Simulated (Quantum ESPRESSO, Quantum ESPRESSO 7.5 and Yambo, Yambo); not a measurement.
# WSeS (2H monolayer (Janus)): G0W0 with and without spin-orbit coupling

Is the spin-orbit change of the gap of WSeS (2H monolayer (Janus)) the same in DFT and in GW?

Main program and level: Quantum ESPRESSO 7.5 and Yambo 5.3.0; PBE and many-body steps on it, plane waves.

**Experimental background.**

- Gap 1.84 eV: optical gap, neutral exciton emission from PL; photoluminescence; 300 K; monolayer (non-encapsulated monolayer on SiO2/Si) (“The Defects Genome of 2D Janus Transition Metal Dichalcogenides”, 2024, arxiv:2403.06165).

This is a report of a sequence of runs, with most program output left out.

## 1. The starting structure

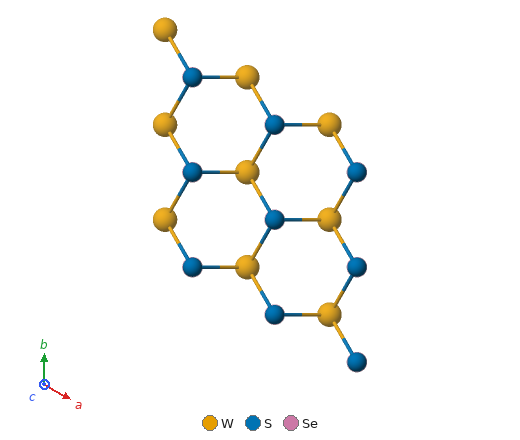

The cell as given, from above (tungsten orange, sulfur blue, selenium pink). 3×3×1 cells are drawn.

The cell holds 3 atoms: 1 W, 1 S and 1 Se. Cell: a = 3.253 Å, b = 3.253 Å, c = 16.000 Å, α = 90.0°, β = 90.0°, γ = 120.0°. Vacuum lies along c.

The structure was relaxed with PBE. The runs that relaxed it are not among those shown. Spin-orbit coupling is left out unless a step names it.

## 2. Empty states on the mesh, 6×6×1 mesh, 101 bands

This step: Quantum ESPRESSO 7.5; DFT, PBE, plane waves, norm-conserving pseudopotentials.

The sums over transitions need many empty states on a uniform mesh; this step solves for them.

File pw.in:

```
&control
  calculation = 'nscf'
  prefix = 'x'
  outdir = 'o'
  pseudo_dir = 'pseudo'
/
&system
  ibrav = 0
  nat = 3
  ntyp = 3
  ecutwfc = 104.0
  nbnd = 101
  force_symmorphic = .true.
/
&electrons
  conv_thr = 1e-9
  electron_maxstep = 80
  diago_full_acc = .true.
  diago_thr_init = 5e-6
/
ATOMIC_SPECIES
  W 183.84 W.upf
  S 32.06 S.upf
  Se 78.971 Se.upf
CELL_PARAMETERS angstrom
  3.2527335269 -0.0000000002 0.0000000000
  -1.6263667633 2.8169498662 0.0000000000
  0.0000000000 0.0000000000 16.0000000000
ATOMIC_POSITIONS crystal
  W 0.3333333333 0.6666666667 0.5036869203
  S 0.6666666667 0.3333333333 0.5997416286
  Se 0.6666666667 0.3333333333 0.3965714510
K_POINTS automatic
  6 6 1 0 0 0
```

On the command line:

```console
OMP_NUM_THREADS=1 mpirun -n 4 pw.x -nk 4 -in pw.in > pw.out
```

Wall time 38 s (4 MPI ranks of Arm Neoverse V1, shared host); peak memory 0.99 GiB; 2.5 min of CPU time.

Numbers from this step:

```
gap                                                           : 1.695 eV
k of the valence top                                          : 0.3333, 0.3333, 0
k of the conduction bottom                                    : 0.3333, 0.3333, 0
least direct gap                                              : 1.695 eV
k points computed                                             : 7
lowest point of the top converged band, above the valence top : 35.49 eV
```

On this mesh the gap is 1.695 eV.

The density comes from a self-consistent run that is not shown.

## 3. Conversion and set-up

This step: Yambo 5.3.0; conversion and set-up on PBE, plane waves, norm-conserving pseudopotentials.

The states are converted to the many-body program's format and the q mesh is built.

On the command line:

```console
(cd o/x.save; p2y > p2y.log; mv SAVE ../..); yambo > setup.log
```

## 4. Scalar-relativistic

Now the one-shot GW correction: screening in the RPA, then the self-energy of the levels asked for.

This step: G0W0 on PBE, plane waves, norm-conserving pseudopotentials.

File gw1.in:

```
HF_and_locXC
gw0
dyson
ppa
em1d
rim_cut
rim_w
RandQpts= 3000000
RandGvec= 100 RL
CUTGeo= "slab z"
RandGvecW= 9 RL
EXXRLvcs= 104 Ry
VXCRLvcs= 416 Ry
Chimod= "HARTREE"
% BndsRnXp
 1 | 101 |
%
NGsBlkXp= 8 Ry
% LongDrXp
 1 | 1 | 0 |
%
% GbndRnge
 1 | 101 |
%
DysSolver= "n"
ExtendOut
PPAPntXp= 27.21138 eV
% QPkrange
 7 | 7 | 21 | 24 |
 1 | 1 | 21 | 24 |
%
```

On the command line:

```console
OMP_NUM_THREADS=1 mpirun -n 4 yambo -F gw1.in -J gw1 -C gw1 > gw1.log
```

This step gave:

* G0W0 gap on the points computed: 2.657 eV
* starting gap on the mesh: 1.695 eV
* k of the valence top: 0.3333, 0.3333, 0
* k of the conduction bottom: 0.3333, 0.3333, 0
* least direct G0W0 gap on the computed points: 2.657 eV
* Z at the valence top: 0.7539
* Z at the conduction bottom: 0.7507

The gap on the mesh goes from 1.70 eV to 2.66 eV, a correction of +0.96 eV.

## 5. Empty states on the mesh, 6×6×1 mesh, 202 bands

This step: Quantum ESPRESSO 7.5; DFT, PBE with spin-orbit coupling, plane waves, norm-conserving pseudopotentials.

Edit pw.in of step 2 so:

```diff
@@ -11,4 +11,6 @@
   ecutwfc = 104.0
-  nbnd = 101
+  nbnd = 202
   force_symmorphic = .true.
+  noncolin = .true.
+  lspinorb = .true.
 /
```

On the command line:

```console
OMP_NUM_THREADS=1 mpirun -n 4 pw.x -nk 4 -in pw.in > pw.out
```

Wall time 3.7 min (4 MPI ranks); peak memory 2.8 GiB.

This step gave:

```
gap                                                           : 1.429 eV
k of the valence top                                          : 0.3333, 0.3333, 0
k of the conduction bottom                                    : 0.3333, 0.3333, 0
least direct gap                                              : 1.429 eV
k points computed                                             : 7
lowest point of the top converged band, above the valence top : 35.26 eV
```

On this mesh the gap is 1.429 eV.

The density comes from a self-consistent run that is not shown, made with spin-orbit coupling and fully relativistic files.

## 6. Conversion and set-up

This step: Yambo 5.3.0; conversion and set-up on PBE with spin-orbit coupling, plane waves, norm-conserving pseudopotentials.

On the command line:

```console
(cd o/x.save; p2y > p2y.log; mv SAVE ../..); yambo > setup.log
```

## 7. With spin-orbit coupling

This step: G0W0 on PBE with spin-orbit coupling, plane waves, norm-conserving pseudopotentials.

File gw3.in:

```
HF_and_locXC
gw0
dyson
ppa
em1d
rim_cut
rim_w
RandQpts= 3000000
RandGvec= 100 RL
CUTGeo= "slab z"
RandGvecW= 9 RL
EXXRLvcs= 104 Ry
VXCRLvcs= 416 Ry
Chimod= "HARTREE"
% BndsRnXp
 1 | 202 |
%
NGsBlkXp= 8 Ry
% LongDrXp
 1 | 1 | 0 |
%
% GbndRnge
 1 | 202 |
%
DysSolver= "n"
ExtendOut
PPAPntXp= 27.21138 eV
% QPkrange
 7 | 7 | 41 | 48 |
 1 | 1 | 41 | 48 |
%
```

On the command line:

```console
OMP_NUM_THREADS=1 mpirun -n 4 yambo -F gw3.in -J gw3 -C gw3 > gw3.log
```

This step gave:

| Property | Result |
| --- | --- |
| G0W0 gap on the points computed | 2.405 eV |
| starting gap on the mesh | 1.429 eV |
| k of the valence top | 0.3333, 0.3333, 0 |
| k of the conduction bottom | 0.3333, 0.3333, 0 |
| least direct G0W0 gap on the computed points | 2.405 eV |
| Z at the valence top | 0.7545 |
| Z at the conduction bottom | 0.7501 |

Against G0W0 in Yambo (6×6×1 mesh, 101 bands, screening to 108.8 eV, Godby-Needs plasmon pole), the gap moves by −0.252 eV.

## 8. Side by side

```csv
run,mesh,bands,screening cutoff (eV),DFT gap (eV),gap on the mesh (eV),direct (eV)
scalar-relativistic,6×6×1,101,108.8,1.695,2.657,2.657
with spin-orbit coupling,6×6×1,202,108.8,1.429,2.405,2.405
```

## 9. Outcome

* scalar-relativistic: 2.657 eV
* with spin-orbit coupling: 2.405 eV
* known limits: not at the basis limit; no spin-orbit coupling in some runs

**Reading.** With spin-orbit coupling: −0.252 eV against scalar-relativistic, −0.266 eV of it in the start. Against experiment, by with spin-orbit coupling: the direct gap of 2.40 eV lies +0.56 eV from the measured 1.84 eV (exciton, 300 K, 2024). An exciton line or allowed optical edge lies below the quasiparticle gap by the binding energy; a forbidden edge can push the onset above it. The computed sheet is free-standing; a substrate or cover screens it further and lowers both gap and binding, while the exciton line moves little. These are gaps on the mesh, at modest bands and cutoff. The calculation has static nuclei and no excitons; a measured gap holds zero-point and thermal motion, which mostly lowers it. Bands and cutoff are finite, so the gap is not at the basis limit. The miss can reach some tenths of an eV and take either sign; the mesh is an error of its own. In the G0W0 runs levels were corrected at 2 k points alone, so a gap called «on the mesh» is the least over those, and an edge elsewhere would be missed.

[Paths, hosts, dates, memory and timing lines, banners, echoed tables and standing remarks are left out of the program output.]

[Logs are printed without paths, hosts, clocks, repeated set-up lines and the standing remarks that a program may print on its own settings, such as how far it seeks lower states.]

[Runs of the session that timed out or met a known fault of the program may be left out.]

[Hosts, paths, dates, database ids (printed as entryN), source tags and the programs' standing remarks are cut or masked in the printed files.]
